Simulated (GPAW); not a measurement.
# MgO (Periclase): accuracy against cost in an optics calculation

Which mesh, basis and number of bands does the spectrum of MgO (Periclase) need?

Calculated with GPAW 26.7.0; DFT, PBE, plane-wave PAW (GPAW data sets), scalar-relativistic, RPA, optical limit.

The database entry behind the starting cell differs from later determinations by our own check (about 0.1 % long), so it need not match the best structure at ambient conditions.

### 1. The structure

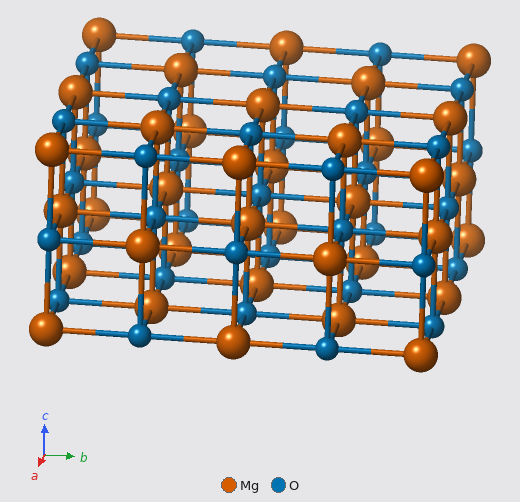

The cell as given, slightly off an axis (magnesium orange, oxygen blue). 2×2×1 cells are drawn. This picture shows the conventional cell, with its axes. Some periodic images of atoms are drawn too.

Structure file:

```cif
data_structure
_symmetry_space_group_name_H-M 'P 1'
_symmetry_Int_Tables_number 1
_cell_length_a 2.9819
_cell_length_b 2.9819
_cell_length_c 2.9819
_cell_angle_alpha 60.000
_cell_angle_beta 60.000
_cell_angle_gamma 60.000
_cell_volume 18.75
loop_
_atom_site_label
_atom_site_type_symbol
_atom_site_fract_x
_atom_site_fract_y
_atom_site_fract_z
_atom_site_occupancy
Mg1 Mg 0.00000 0.00000 0.00000 1
O2 O 0.50000 0.50000 0.50000 1
```

### 2. Ground state

First the ground state: is it a metal or has it a gap?

Input file gs.py:

```python
from ase import Atoms
from ase.dft.bandgap import bandgap
from gpaw import GPAW, PW, FermiDirac

atoms = Atoms(['Mg', 'O'],
              cell=[[0.000000000000, 2.108500000000, 2.108500000000],
                    [2.108500000000, 0.000000000000, 2.108500000000],
                    [2.108500000000, 2.108500000000, 0.000000000000]],
              scaled_positions=[[0.000000000000, 0.000000000000, 0.000000000000],
                                [0.500000000000, 0.500000000000, 0.500000000000]],
              pbc=[True, True, True])
atoms.calc = GPAW(mode=PW(500), xc='PBE', kpts={'size': (9, 9, 9), 'gamma': True},
                  occupations=FermiDirac(0.05), maxiter=150, txt='gs.txt')
print('energy (eV)', atoms.get_potential_energy())
print('Fermi level (eV)', atoms.calc.get_fermi_level())
print('valence electrons', atoms.calc.get_number_of_electrons())
print('gap (eV)', bandgap(atoms.calc, output=None)[0])
print('direct gap (eV)', bandgap(atoms.calc, direct=True, output=None)[0])
atoms.calc.write('gs.gpw')
```

Started as:

```sh
$ OMP_NUM_THREADS=1 python gs.py
```

Numbers of over 12 decimals in the logs are rounded to 6 here.

The program printed:

```text
__  _  _
 | _ |_)|_||  |
 |__||  | ||/\| - 26.7.0

Versions:
  Python: 3.12.14
  ASE:    3.29.0
  Numpy:  2.5.5
  Scipy:  1.18.1
  Libxc:  7.0.0

Input parameters:
  mode=PW(ecut=500.0),
  kpts=MonkhorstPack(size=(9, 9, 9), gamma=True),
  maxiter=150,
  occupations=Occupations(name='fermi-dirac', width=0.05, fixmagmom=False),
  xc=XC(name='PBE')

Diagonalizing LCAO Hamiltonian
Converting LCAO to pw mode

[...]
|          1 |       -34.291 |     2.000 |
|          2 |       -34.291 |     2.000 |
[...]
|         10 |        28.565 |     0.000 |
|         11 |        29.146 |     0.000 |

Gap: 4.742 eV
Transition (v -> c):
  (s=0, k=0, n=7, [0.00, 0.00, 0.00]) -> (s=0, k=0, n=8, [0.00, 0.00, 0.00])
No difference between direct/indirect transitions

--- standard output ---
energy (eV) -11.783487
Fermi level (eV) 5.770402
valence electrons 16.0
gap (eV) 4.742006
direct gap (eV) 4.742006
[key lines of the parts left out:]
Converged in 8 steps
Free energy:     -11.783487
dipole moment: (-6.047430, -6.047430, -6.047430)  # |e|*Ang
```

Run time: 3.7 s. Hardware: 1 thread of Arm Neoverse V2, shared host; peak memory 0.13 GiB.

There is a gap, 4.74 eV on this mesh (points off the mesh can give less), so no carriers' term is needed.

### 3. Bands for the response

The response needs many more empty bands than the density does.

Input file nscf.py:

```python
from ase.dft.bandgap import bandgap
from gpaw import GPAW, FermiDirac

calc = GPAW('gs.gpw').fixed_density(kpts={'size': (14, 14, 14), 'gamma': True}, nbands=32, convergence={'bands': 26},
                                    occupations=FermiDirac(0.001), txt='nscf.txt')
print('gap (eV)', bandgap(calc, output=None)[0])
print('direct gap (eV)', bandgap(calc, direct=True, output=None)[0])
print('top band over the Fermi level (eV)', min(calc.get_eigenvalues(kpt=k)[25] for k in range(len(calc.get_ibz_k_points()))) - calc.get_fermi_level())
calc.write('full.gpw', mode='all')
```

Started as:

```sh
$ OMP_NUM_THREADS=1 python nscf.py
```

The program printed:

```text
Diagonalizing LCAO Hamiltonian
Converting LCAO to pw mode
convergence criteria:
- Maximum integral of absolute [eigenst]ate change: 4e-08 eV^2 / valence electron
maximum number of iterations: 150

SCF iterations
|iter     |      energy | eigst |  dens |
|iter:   1||             | +3.19 |       |
|iter:   2||             | +1.45 |       |
|iter:   3||             | -0.36 |       |
|iter:   4||             | -2.33 |       |
|iter:   5||             | -3.95 |       |
|iter:   6||             | -5.77 |       |
|iter:   7||             | -7.18 |       |
|iter:   8||             | -7.91c|       |
SCF steps: 8
  __  _  _
 | _ |_)|_||  |
 |__||  | ||/\| - 26.7.0

Versions:
  Python: 3.12.14
  ASE:    3.29.0
  Numpy:  2.5.5
  Scipy:  1.18.1
  Libxc:  7.0.0

Input parameters:
  mode=PW(ecut=500.0),
  convergence={'bands': 26},
  gpts=array([16, 16, 16]),
  kpts=MonkhorstPack(size=(14, 14, 14), gamma=True),
  maxiter=150,
  nbands=32,
  occupations=Occupations(name='fermi-dirac', width=0.001, fixmagmom=False),
  parallel={},
  xc=XC(name='PBE')

--- standard output ---
gap (eV) 4.742006
direct gap (eV) 4.742006
top band over the Fermi level (eV) 46.039651
```

Wall time 19 s (1 thread); peak memory 0.16 GiB.

### 4. Dielectric function, RPA

Transitions between filled and empty bands, summed over the zone, give the optical response, so mesh, band count and broadening shape it.

The induced potential is part of this response.

Input file df.py:

```python
from gpaw.response.df import DielectricFunction

df = DielectricFunction('full.gpw', frequencies={'type': 'nonlinear', 'domega0': 0.03, 'omega2': 8},
                        ecut=60,
                        eta=0.15,
                        nbands=26,
                        txt='df.txt')
for direction in ['x']:
    df.get_dielectric_function(xc='RPA', direction=direction, filename=f'df_{direction}.csv')
```

Started as:

```sh
$ OMP_NUM_THREADS=1 python df.py
```

The program printed:

```text
Using integrator: PointIntegrator
NonLinearFrequencyDescriptor(from 0.000 to 129.080 eV, 561 points)
Nonperiodic BCs:  [False False False]
Using integrator: PointIntegrator
NonLinearFrequencyDescriptor(from 0.000 to 129.080 eV, 561 points)
Nonperiodic BCs:  [False False False]

Calculating chi0 body with:
    Ground state adapter containing:
    Number of spins: 1
    Number of kpoints: 2744
    Number of irreducible kpoints: 104
    Number of completely occupied states: 8
    Number of partially occupied states: 8

    Linear response parametrization:
    q_c: [0.0, 0.0, 0.0]
[...]
Calculating chi0 optical extensions with:
    Ground state adapter containing:
    Number of spins: 1
    Number of kpoints: 2744
    Number of irreducible kpoints: 104
    Number of completely occupied states: 8
    Number of partially occupied states: 8

    Linear response parametrization:
    Number of frequency points: 561
    Planewave cutoff: 60.0
    Number of bands: 26
    Number of planewaves: 15
    Broadening (eta): 0.15
Integrating chi0 head and wings.

Symmetries of q_c:
    Direct symmetries (Uq -> q): 48
    Indirect symmetries (TUq -> q): 0
In total 48 allowed symmetries.

104 groups of equivalent kpoints. 96.209913% reduction.

Integral kind: spectral function wings
```

Run time: 4.2 s. Hardware: 1 thread; peak memory 0.2 GiB.

The Im ε, E ∥ x has structure finer than the step of the table below, so its rows give means over 0.5 eV, whole bins alone (the curve runs from 0 to 15.0 eV). Peaks (eV: height): 5.97: 1.33, 6.87: 1.59, 8.89: 3.54, 10.17: 3.16, 11.03: 4.63.

Values under the direct gap are tails of Lorentzian lines. Im ε, E ∥ x against photon energy; means over each step:

| photon energy (eV) | Im ε, E ∥ x |
| --- | --- |
| 0.5 | 0.00308 |
| 1.0 | 0.00631 |
| 1.5 | 0.00990 |
| 2.0 | 0.0141 |
| 2.5 | 0.0194 |
| 3.0 | 0.0265 |
| 3.5 | 0.0374 |
| 4.0 | 0.0583 |
| 4.5 | 0.142 |
| 5.0 | 0.513 |
| 5.5 | 0.751 |
| 6.0 | 1.02 |
| 6.5 | 1.11 |
| 7.0 | 1.33 |
| 7.5 | 1.54 |
| 8.0 | 1.94 |
| 8.5 | 2.81 |
| 9.0 | 3.20 |
| 9.5 | 2.90 |
| 10.0 | 2.81 |
| 10.5 | 2.79 |
| 11.0 | 4.30 |
| 11.5 | 3.38 |
| 12.0 | 2.70 |
| 12.5 | 2.36 |
| 13.0 | 2.13 |
| 13.5 | 1.71 |
| 14.0 | 1.87 |
| 14.5 | 1.89 |

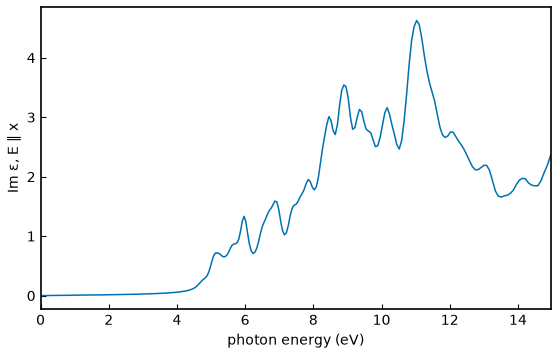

Im ε, E ∥ x, plotted against photon energy.

### 5. K-mesh of the sum at mesh points

A plain sum over mesh points converges slowly, because sharp features of the joint density of states are sampled at few places.

df.py, as its differences from that of step 4:

```diff
@@ -5,3 +5,3 @@
                         eta=0.15,
-                        nbands=26,
+                        nbands=21,
                         txt='df.txt')
```

Each run of this series follows a band step on its own mesh, and only the first axis is run.

| k-mesh of the sum at mesh points | electronic dielectric constant ε∞, mean over x, y and z (by symmetry where fewer were run) | against the last (%) | curve against the last (%) | time | memory (GiB) |
| --- | --- | --- | --- | --- | --- |
| 6×6×6 | 3.06 | +0.42 | 27.3 | 5.1 s | 0.19 |
| 7×7×7 | 3.046 | -0.03 | 26.2 | 5.7 s | 0.19 |
| 10×10×10 | 3.04 | -0.26 | 14.7 | 9.5 s | 0.2 |
| 14×14×14 | 3.047 | +0.00 | 0.0 | 23 s | 0.2 |

The curve's departure is the area between Im ε of a run and of the last, over the area under the last, as far as both reach. Times are for 1 thread of Arm Neoverse V2, shared host, the bands' step included.

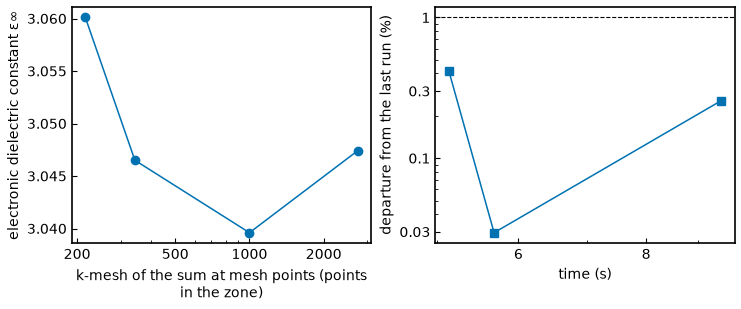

The result against the k-mesh of the sum at mesh points, and its departure from the last run against time; the dashed line marks 1 %.

The Im ε has structure finer than the step of the table below, so its rows give means over 0.5 eV, whole bins alone (the curve runs from 0 to 15.0 eV). Peaks (eV: height): 6×6×6 6.33: 3.17, 8.15: 3.75, 9.02: 3.86, 9.75: 4.35, 10.45: 3.55, 11.03: 5.54, 13.08: 3.06; 10×10×10 6.82: 2.20, 9.02: 4.41, 9.89: 3.67, 11.18: 4.56; 14×14×14 5.97: 1.33, 6.87: 1.59, 8.89: 3.54, 10.17: 3.16, 11.03: 4.63.

The runs together. Table of Im ε by photon energy; means over each step:

| photon energy (eV) | 6×6×6 | 10×10×10 | 14×14×14 |
| --- | --- | --- | --- |
| 0.5 | 0.00325 | 0.00308 | 0.00308 |
| 1.0 | 0.00668 | 0.00632 | 0.00631 |
| 1.5 | 0.0105 | 0.00991 | 0.00990 |
| 2.0 | 0.0152 | 0.0141 | 0.0141 |
| 2.5 | 0.0212 | 0.0194 | 0.0194 |
| 3.0 | 0.0300 | 0.0266 | 0.0265 |
| 3.5 | 0.0456 | 0.0377 | 0.0374 |
| 4.0 | 0.0890 | 0.0603 | 0.0583 |
| 4.5 | 0.508 | 0.182 | 0.142 |
| 5.0 | 0.514 | 0.352 | 0.513 |
| 5.5 | 0.229 | 0.980 | 0.751 |
| 6.0 | 1.03 | 0.799 | 1.02 |
| 6.5 | 1.81 | 1.22 | 1.11 |
| 7.0 | 1.32 | 1.43 | 1.33 |
| 7.5 | 0.799 | 1.24 | 1.54 |
| 8.0 | 2.73 | 2.39 | 1.94 |
| 8.5 | 2.48 | 2.34 | 2.81 |
| 9.0 | 3.08 | 3.72 | 3.20 |
| 9.5 | 3.17 | 2.31 | 2.90 |
| 10.0 | 2.77 | 3.15 | 2.81 |
| 10.5 | 2.94 | 2.80 | 2.79 |
| 11.0 | 4.40 | 3.99 | 4.30 |
| 11.5 | 2.45 | 3.76 | 3.38 |
| 12.0 | 2.49 | 2.68 | 2.70 |
| 12.5 | 2.49 | 2.09 | 2.36 |
| 13.0 | 2.91 | 2.12 | 2.13 |
| 13.5 | 1.94 | 1.94 | 1.71 |
| 14.0 | 1.56 | 1.79 | 1.87 |
| 14.5 | 1.81 | 1.87 | 1.89 |

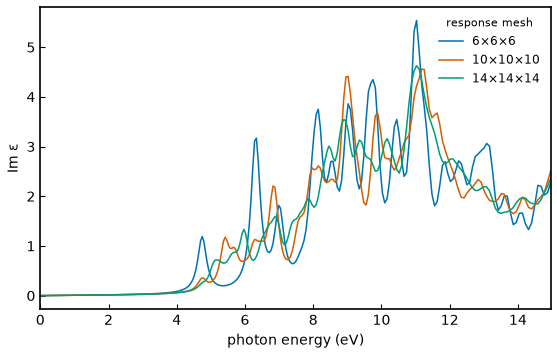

Im ε, plotted against photon energy.

Even the cheapest run, 6×6×6, lies within 1 % of the last. The curve still moves by 15 % between the last two runs.

### 6. Number of bands

Each empty band adds transitions at higher energy and a little to the static response.

df.py, as its differences from that of step 5:

```diff
@@ -5,3 +5,3 @@
                         eta=0.15,
-                        nbands=21,
+                        nbands=10,
                         txt='df.txt')
```

The other runs of the series differ from it in this setting alone.

| number of bands | electronic dielectric constant ε∞, mean over x, y and z (by symmetry where fewer were run) | against the last (%) | time | memory (GiB) |
| --- | --- | --- | --- | --- |
| 10 bands | 2.547 | -16.43 | 22 s | 0.2 |
| 11 bands | 2.808 | -7.87 | 22 s | 0.2 |
| 13 bands | 2.964 | -2.73 | 22 s | 0.2 |
| 19 bands | 3.034 | -0.44 | 23 s | 0.2 |
| 26 bands | 3.047 | +0.00 | 23 s | 0.2 |

Times are for 1 thread of Arm Neoverse V2, shared host, the bands' step included.

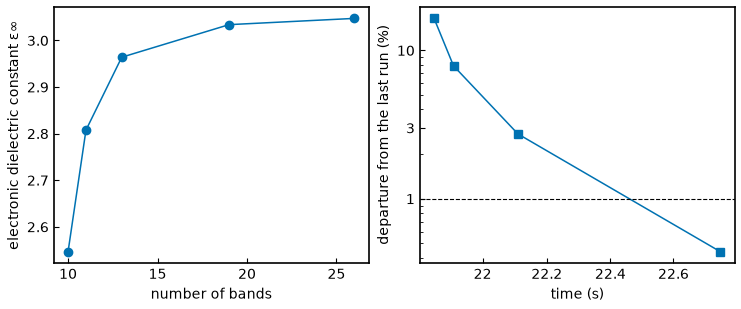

The result against the number of bands, and its departure from the last run against time; the dashed line marks 1 %.

The Im ε has structure finer than the step of the table below, so its rows give means over 0.5 eV, whole bins alone (the curve runs from 0 to 7.61 eV). Peaks (eV: height): 10 bands 5.97: 1.30, 6.87: 1.55; 13 bands 5.97: 1.32, 6.87: 1.58; 26 bands 5.97: 1.33, 6.87: 1.59.

The runs together. The Im ε by photon energy; means over each step:

| photon energy (eV) | 10 bands | 13 bands | 26 bands |
| --- | --- | --- | --- |
| 0.5 | 0.00289 | 0.00308 | 0.00308 |
| 1.0 | 0.00594 | 0.00632 | 0.00631 |
| 1.5 | 0.00933 | 0.00990 | 0.00990 |
| 2.0 | 0.0133 | 0.0141 | 0.0141 |
| 2.5 | 0.0183 | 0.0193 | 0.0194 |
| 3.0 | 0.0252 | 0.0264 | 0.0265 |
| 3.5 | 0.0357 | 0.0373 | 0.0374 |
| 4.0 | 0.0561 | 0.0582 | 0.0583 |
| 4.5 | 0.138 | 0.141 | 0.142 |
| 5.0 | 0.498 | 0.509 | 0.513 |
| 5.5 | 0.729 | 0.745 | 0.751 |
| 6.0 | 0.993 | 1.01 | 1.02 |
| 6.5 | 1.08 | 1.10 | 1.11 |
| 7.0 | 1.30 | 1.32 | 1.33 |

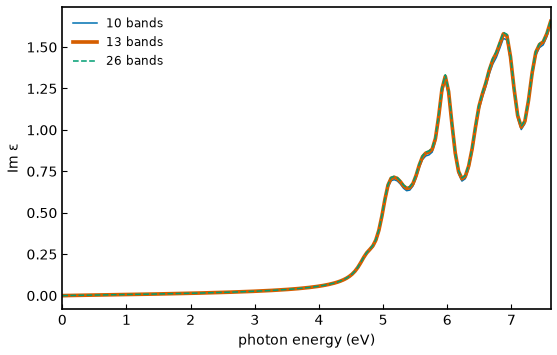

Im ε against photon energy.

From 19 bands on, the result stays within 1 % of the last run, at 97 % of its time.

### 7. Local-field cutoff

This series holds local fields. The dielectric matrix grows with this cutoff, and its cost grows faster.

Input file df.py:

```python
from gpaw.response.df import DielectricFunction

df = DielectricFunction('full.gpw', frequencies={'type': 'nonlinear', 'domega0': 0.03, 'omega2': 8},
                        ecut=10,
                        eta=0.15,
                        nbands=26,
                        txt='df.txt')
for direction in ['x']:
    df.get_dielectric_function(xc='RPA', direction=direction, filename=f'df_{direction}.csv')
```

The other runs of the series differ from it in this setting alone.

| local-field cutoff | electronic dielectric constant ε∞, mean over x, y and z (by symmetry where fewer were run) | against the last (%) | main peak (eV) | curve against the last (%) | time | memory (GiB) |
| --- | --- | --- | --- | --- | --- | --- |
| 10 eV | 3.194 | +6.66 | 11.02 | 14.6 | 23 s | 0.2 |
| 20 eV | 3.194 | +6.66 | 11.02 | 14.6 | 23 s | 0.2 |
| 40 eV | 3.047 | +1.75 | 11.04 | 7.7 | 23 s | 0.2 |
| 60 eV | 3.047 | +1.75 | 11.04 | 7.7 | 23 s | 0.2 |
| 100 eV | 3.004 | +0.29 | 11.07 | 1.2 | 24 s | 0.26 |
| 150 eV | 2.995 | +0.00 | 11.08 | 0.0 | 24 s | 0.31 |

Times are for 1 thread of Arm Neoverse V2, shared host, the bands' step included.

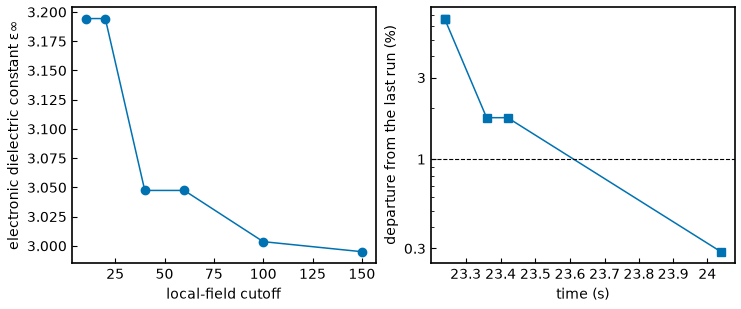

The result against the local-field cutoff, and its departure from the last run against time; the dashed line marks 1 %.

The Im ε has structure finer than the step of the table below, so its rows give means over 1 eV, whole bins alone (the curve runs from 0 to 15.0 eV). Peaks (eV: height): 10 eV 8.9: 3.57, 11.0: 5.58; 60 eV 6.0: 1.33, 6.9: 1.59, 8.9: 3.54, 10.2: 3.16, 11.0: 4.63; 150 eV 9.0: 3.28, 10.2: 3.27, 11.1: 5.03.

The runs together. Im ε against photon energy; means over each step:

| photon energy (eV) | 10 eV | 60 eV | 150 eV |
| --- | --- | --- | --- |
| 1 | 0.00659 | 0.00636 | 0.00588 |
| 2 | 0.0147 | 0.0142 | 0.0131 |
| 3 | 0.0275 | 0.0269 | 0.0245 |
| 4 | 0.0634 | 0.0637 | 0.0569 |
| 5 | 0.454 | 0.472 | 0.410 |
| 6 | 0.900 | 0.940 | 0.806 |
| 7 | 1.29 | 1.35 | 1.14 |
| 8 | 2.03 | 2.08 | 1.74 |
| 9 | 3.11 | 3.07 | 2.85 |
| 10 | 2.97 | 2.78 | 2.85 |
| 11 | 4.53 | 3.78 | 4.06 |
| 12 | 3.35 | 2.74 | 3.02 |
| 13 | 2.54 | 2.06 | 2.10 |
| 14 | 2.40 | 1.83 | 1.81 |

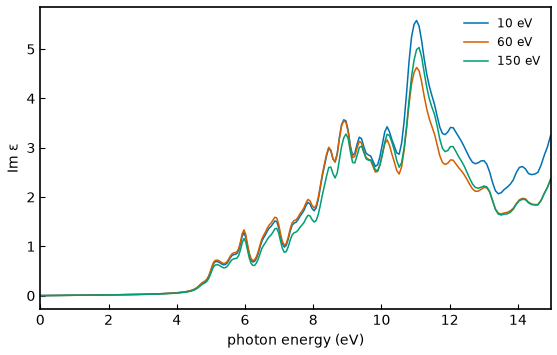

Im ε, plotted against photon energy.

From 100 eV on, the result stays within 1 % of the last run, at 98 % of its time. The whole curve is within 5 % from 100 eV on. The first 2 runs hold no local fields at all, since the cutoff lies under the shortest reciprocal vector.

### 8. Outcome

```
k-mesh of the sum at mesh points : 6×6×6 (3.060, 5.1 s)
number of bands                  : 19 bands (3.034, 23 s)
local-field cutoff               : 100 eV (3.004, 24 s)
```

What this shows: Settings that hold the static response within 1 %: number of bands: 19 bands; local-field cutoff: 100 eV; k-mesh of the sum at mesh points: 6×6×6. The static response is most sensitive to the number of bands, where the cheapest run is off by 16.4 %. For the whole curve within 5 %: local-field cutoff: 100 eV. Converging each setting alone doesn't prove that they hold together. Convergence concerns the numerics only. Excitons and phonon-assisted transitions are missing; PBE gaps are as a rule too small, which pulls the onset down and ε∞ up. The sum runs over mesh points, so small or evenly spaced maxima can still be ripples of the mesh. In this version of GPAW the matrix elements of the optical limit are incomplete, which can lower ε − 1 by up to a tenth where first-row anions or d states rule, and shift it by more in d metals.

[Machine, clock and banner lines and Python warnings are left out of the logs.]

[Logs are printed without paths, hosts, clocks, repeated set-up lines and the standing remarks that a program may print on its own settings, such as how far it seeks lower states.]

[Hosts, paths, dates, database ids (printed as entryN), source tags and the programs' standing remarks are cut or masked in the printed files.]
